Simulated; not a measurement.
# CH₃GaOS: a spread of methods and bases

How do the results and run time of CH₃GaOS respond when the settings are drawn wide?

Method: the settings change from run to run; program: unnamed code, Gaussian basis.

### Step 1. The molecule

The structure was relaxed beforehand with PBE0-D4 in a triple-zeta def2 set.

7 atoms, charge 0, spin multiplicity 1.

Atoms are counted from 1 here; the program's logs count them from 0.

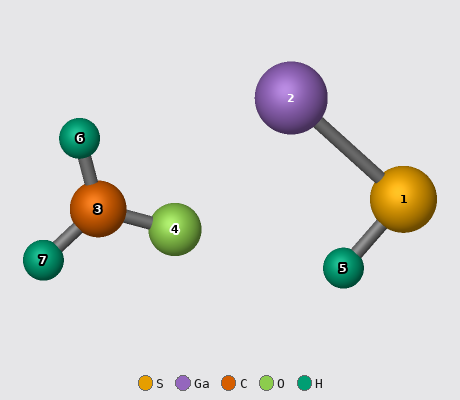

The geometry (sulfur amber, gallium purple, carbon orange, oxygen green, hydrogen teal); atoms are numbered from 1 in the order of the file.

### Step 2. B3LYP5/def2-TZVP

Set apart from the defaults: coordinates scaled by 1.05.

File in.yaml:

```yaml
crystal:
  periodic: [false, false, false]
  atoms:
    - {symbol: S, position_ang: [-2.742291, 0.461569, -1.426253]}
    - {symbol: Ga, position_ang: [-0.791413, 1.747162, -0.777629]}
    - {symbol: C, position_ang: [1.441915, -0.370416, 0.779472]}
    - {symbol: O, position_ang: [0.300927, -0.509828, 0.258283]}
    - {symbol: H, position_ang: [-2.181755, -0.716995, -0.890908]}
    - {symbol: H, position_ang: [1.975387, 0.659397, 0.805565]}
    - {symbol: H, position_ang: [1.997231, -1.270889, 1.251470]}
basis:
  gaussian: {orbitals: def2-TZVP}
hamiltonian: {xc: {name: B3LYP5}}
```

Launch:

```sh
dft run in.yaml --threads 2 --pin off --events-out ev --progress --plain --max-ram 4352MiB
```

The program printed:

```text
Functional definition: B3LYP5
  name "B3LYP5"
  cite "Stephens, Devlin, Chabalowski & Frisch, J. Phys. Chem. 98, 11623 (1994) doi:10.1021/j100096a001"
  cite "Becke, Phys. Rev. A 38, 3098 (1988) doi:10.1103/PhysRevA.38.3098"
  cite "Lee, Yang & Parr, Phys. Rev. B 37, 785 (1988) doi:10.1103/PhysRevB.37.785"
  cite "Vosko, Wilk & Nusair, Can. J. Phys. 58, 1200 (1980) doi:10.1139/p80-159"
  parameter a0 = 0.2
  parameter ax = 0.72
  parameter ac = 0.81
  exchange = (1 - a0 - ax)*slater_x + ax*b88_x + a0*exact_x
  correlation = (1 - ac)*vwn5_c + ac*lyp_c
1137 factors; their error is unknown
mean field evaluation 1: about -66338.1782 eV, gradient 5.0e1 eV
mean field evaluation 2: about -66317.4052 eV, gradient 1.1e2 eV
mean field evaluation 4: about -66342.9228 eV, gradient 7.3e0 eV
mean field evaluation 8: about -66343.0204 eV, gradient 1.1e-1 eV
mean field evaluation 16: about -66343.1839 eV, gradient 1.4e-4 eV
mean field -66343.18389447 eV, -2438.0670390967 hartree, gradient 4.4e-5 eV, S^2 0.000000; 0 other end points of the search recorded, 0 dependent functions left out
reference -66343.18414804 eV, -2438.0670484152 hartree; 32, 32 occupied and 133, 133 virtual orbitals, 1137 factors
Total energy: -66343.18414804 eV, -2438.0670484152 hartree
```

Run time: 3.4 s. Hardware: 2 threads of Arm Neoverse V1, shared host.

### Step 3. B2PLYP/ANO-RCC-VTZP

Options: atoms shaken by 0.15 Å, high accuracy, the search for lower states set to off.

File in.yaml:

```yaml
crystal:
  periodic: [false, false, false]
  atoms:
    - {symbol: S, position_ang: [-2.476395, 0.303543, -1.256273]}
    - {symbol: Ga, position_ang: [-0.657666, 1.629845, -0.741480]}
    - {symbol: C, position_ang: [1.389699, -0.368994, 0.941309]}
    - {symbol: O, position_ang: [0.245829, -0.440805, 0.165016]}
    - {symbol: H, position_ang: [-2.127373, -0.399907, -0.751988]}
    - {symbol: H, position_ang: [1.959378, 0.558783, 0.484260]}
    - {symbol: H, position_ang: [2.115842, -1.207361, 1.085026]}
basis:
  gaussian: {orbitals: ANO-RCC-VTZP}
hamiltonian: {xc: {name: B2PLYP}}
accuracy: high
scf: {lower_state_search: off}
output: {forces: true}
```

Launched as before.

The program printed, shortened:

```text
Functional definition: B2PLYP
  name "B2PLYP"
  cite "Grimme, J. Chem. Phys. 124, 034108 (2006) doi:10.1063/1.2148954"
  cite "Becke, Phys. Rev. A 38, 3098 (1988) doi:10.1103/PhysRevA.38.3098"
  cite "Lee, Yang & Parr, Phys. Rev. B 37, 785 (1988) doi:10.1103/PhysRevB.37.785"
[...]
3313 factors; integrals over basis functions are off by at most 4.1e-9 eV
[...]
mean field -66867.57468013 eV, -2457.3380450247 hartree, gradient 7.9e-8 eV, S^2 0.000000; 0 other end points of the search recorded, 0 dependent functions left out; unrestricted orbitals would lower it
16 core orbitals not correlated: weight in the atoms' cores, before any rotation towards them, 1.000 or more for the frozen orbitals, at most 0.000 for the correlated occupied ones
reference -66867.57470645 eV, -2457.3380459922 hartree; 16, 16 occupied and 147, 147 virtual orbitals, 3313 factors
second order -35.21227011 eV of doubles, -0.00000000 eV of singles
[...]
Total energy: -66877.08201938 eV, -2457.6874332981 hartree
Relativity: scalar
Atom 0 at    -2.476395     0.303543    -1.256273 Å, force   -13.135146    26.246671   -18.810316 eV/Å
Atom 1 at    -0.657666     1.629845    -0.741480 Å, force     0.096152     0.253925    -0.067307 eV/Å
Atom 2 at     1.389699    -0.368994     0.941309 Å, force    -2.266114     1.629698    -8.369520 eV/Å
Atom 3 at     0.245829    -0.440805     0.165016 Å, force     4.881475    -0.786011     5.076078 eV/Å
Atom 4 at    -2.127373    -0.399907    -0.751988 Å, force    12.997195   -26.364903    18.776691 eV/Å
Atom 5 at     1.959378     0.558783     0.484260 Å, force    -0.961653    -0.907278     2.336980 eV/Å
Atom 6 at     2.115842    -1.207361     1.085026 Å, force    -1.611908    -0.072103     1.057395 eV/Å
Dipole moment:     1.107664    -0.137524     0.557889 e Å
Checks for a lower state left out: starts, cluster_reference, orbital_swaps, neighbouring_geometries, increment
```

Wall time 5.2 min (2 threads of Arm Neoverse V1, shared host); peak memory 1.3 GiB.

Largest force 34.880 eV/Å, dipole 5.99 D.

### Step 4. wB97/6-31G*

File in.yaml:

```yaml
crystal:
  periodic: [false, false, false]
  atoms:
    - {symbol: S, position_ang: [-2.611706, 0.439590, -1.358337]}
    - {symbol: Ga, position_ang: [-0.753727, 1.663963, -0.740599]}
    - {symbol: C, position_ang: [1.373252, -0.352777, 0.742354]}
    - {symbol: O, position_ang: [0.286598, -0.485550, 0.245984]}
    - {symbol: H, position_ang: [-2.077862, -0.682853, -0.848484]}
    - {symbol: H, position_ang: [1.881321, 0.627997, 0.767204]}
    - {symbol: H, position_ang: [1.902125, -1.210371, 1.191876]}
basis:
  gaussian: {orbitals: "6-31G*"}
hamiltonian: {xc: {name: wB97}}
output: {forces: true}
```

The command is unchanged.

The program printed, shortened:

```text
Functional definition: wB97
  name "wB97"
  cite "Chai & Head-Gordon, J. Chem. Phys. 128, 084106 (2008) doi:10.1063/1.2834918"
  cite "Becke, J. Chem. Phys. 107, 8554 (1997) doi:10.1063/1.475007"
[...]
  # The coefficients of nought are those of the uniform gas.
[...]
      + integral(e_c_pw_opposite_spin*poly(b97_u_opposite, 1, cos1, cos2, cos3, cos4))
1036 factors; their error is unknown
301 factors; integrals over basis functions are off by at most 4.9e-5 eV
[...]
mean field -66341.82410397 eV, -2438.0170677173 hartree, gradient 4.9e-5 eV, S^2 0.000000; 0 other end points of the search recorded, 0 dependent functions left out
[...]
reference -66341.82409402 eV, -2438.0170673518 hartree; 32, 32 occupied and 58, 58 virtual orbitals, 1036 factors
Total energy: -66341.82409402 eV, -2438.0170673518 hartree
Atom 0 at    -2.611706     0.439590    -1.358337 Å, force     0.188080     0.009096     0.088412 eV/Å
Atom 1 at    -0.753727     1.663963    -0.740599 Å, force    -0.073736    -0.042577    -0.025889 eV/Å
Atom 2 at     1.373252    -0.352777     0.742354 Å, force     0.847110     0.134867     0.379300 eV/Å
Atom 3 at     0.286598    -0.485550     0.245984 Å, force    -1.009708    -0.135781    -0.457879 eV/Å
Atom 4 at    -2.077862    -0.682853    -0.848484 Å, force    -0.052047     0.013319    -0.028052 eV/Å
Atom 5 at     1.881321     0.627997     0.767204 Å, force     0.054686     0.046632     0.016234 eV/Å
Atom 6 at     1.902125    -1.210371     1.191876 Å, force     0.045616    -0.025556     0.027874 eV/Å
Dipole moment:     1.057898    -0.194420     0.554477 e Å
```

Wall time 4.7 s (2 threads of Arm Neoverse V1, shared host).

Largest force 1.117 eV/Å, dipole 5.81 D.

### Step 5. PBE/STO-3G

Options: multiplicity 3, restricted open-shell orbitals, coordinates scaled by 1.12, D3(BJ) with three-body dispersion.

File in.yaml:

```yaml
crystal:
  periodic: [false, false, false]
  atoms:
    - {symbol: S, position_ang: [-2.925110, 0.492341, -1.521337]}
    - {symbol: Ga, position_ang: [-0.844174, 1.863639, -0.829471]}
    - {symbol: C, position_ang: [1.538042, -0.395110, 0.831437]}
    - {symbol: O, position_ang: [0.320989, -0.543816, 0.275502]}
    - {symbol: H, position_ang: [-2.327206, -0.764795, -0.950302]}
    - {symbol: H, position_ang: [2.107079, 0.703357, 0.859269]}
    - {symbol: H, position_ang: [2.130379, -1.355615, 1.334902]}
basis:
  gaussian: {orbitals: STO-3G}
magnetization: {spin_polarized: false, initial_magnetization: 2}
hamiltonian: {xc: {name: PBE}, dispersion: d3bjatm}
output: {forces: true}
```

Launched as before.

The program printed, shortened:

```text
Functional definition: PBE
  name "PBE"
  cite "Perdew, Burke & Ernzerhof, Phys. Rev. Lett. 77, 3865 (1996) doi:10.1103/PhysRevLett.77.3865"
  parent pbe
[...]
447 factors; integrals over basis functions are off by at most 8.1e-5 eV
[...]
mean field -65547.64423315 eV, -2408.8314957794 hartree, gradient 2.0e-6 eV, S^2 2.000000; 13 other end points of the search recorded, 0 dependent functions left out
[...]
reference -65547.64425787 eV, -2408.8314966877 hartree; 33, 31 occupied and 7, 9 virtual orbitals, 447 factors
Total energy: -65547.78260633 eV, -2408.8365808997 hartree
Atom 0 at    -2.925110     0.492341    -1.521337 Å, force     3.177798    -0.992238     1.752371 eV/Å
Atom 1 at    -0.844174     1.863639    -0.829471 Å, force    -1.476891    -2.620071    -0.118347 eV/Å
Atom 2 at     1.538042    -0.395110     0.831437 Å, force    -1.072918     0.208861    -0.567088 eV/Å
Atom 3 at     0.320989    -0.543816     0.275502 Å, force     3.097588     1.430216     1.178317 eV/Å
Atom 4 at    -2.327206    -0.764795    -0.950302 Å, force    -1.047482     2.413026    -1.047905 eV/Å
Atom 5 at     2.107079     0.703357     0.859269 Å, force    -1.251445    -2.766789     0.017590 eV/Å
Atom 6 at     2.130379    -1.355615     1.334902 Å, force    -1.426651     2.326994    -1.214939 eV/Å
Dipole moment:     0.309950    -0.408943     0.243227 e Å
```

It took 25 s on 2 threads of Arm Neoverse V1, shared host.

Largest force 3.762 eV/Å, dipole 2.73 D.

### Step 6. r2SCAN0/x2c-TZVPPall

Set apart from the defaults: atoms shaken by 0.03 Å, D4 dispersion.

File in.yaml:

```yaml
crystal:
  periodic: [false, false, false]
  atoms:
    - {symbol: S, position_ang: [-2.641888, 0.445084, -1.324095]}
    - {symbol: Ga, position_ang: [-0.820192, 1.650009, -0.746413]}
    - {symbol: C, position_ang: [1.390370, -0.353287, 0.748376]}
    - {symbol: O, position_ang: [0.370703, -0.474703, 0.264861]}
    - {symbol: H, position_ang: [-2.106102, -0.689759, -0.856835]}
    - {symbol: H, position_ang: [1.881492, 0.667048, 0.787087]}
    - {symbol: H, position_ang: [1.884917, -1.198263, 1.172399]}
basis:
  gaussian: {orbitals: x2c-TZVPPall}
hamiltonian: {xc: {name: r2SCAN0}, dispersion: d4}
```

The command is unchanged.

The program printed, shortened:

```text
Functional definition: r2SCAN0
  name "r2SCAN0"
  cite "Bursch, Neugebauer, Ehlert & Grimme, J. Chem. Phys. 156, 134105 (2022) doi:10.1063/5.0086040"
  cite "Furness, Kaplan, Ning, Perdew & Sun, J. Phys. Chem. Lett. 11, 8208 (2020) doi:10.1021/acs.jpclett.0c02405"
  cite "Furness, Kaplan, Ning, Perdew & Sun, J. Phys. Chem. Lett. 11, 9248 (2020) doi:10.1021/acs.jpclett.0c03077"
  parent r2scan
[...]
1220 factors; their error is unknown
[...]
mean field -66892.11617245 eV, -2458.2399282328 hartree, gradient 5.0e-5 eV, S^2 0.000000; 0 other end points of the search recorded, 0 dependent functions left out
reference -66892.11618127 eV, -2458.2399285568 hartree; 32, 32 occupied and 162, 162 virtual orbitals, 1220 factors
Total energy: -66892.16160310 eV, -2458.2415977783 hartree
Relativity: scalar
```

Wall time 7 s (2 threads of Arm Neoverse V1, shared host).

(Part 1 of 2 ends here.)
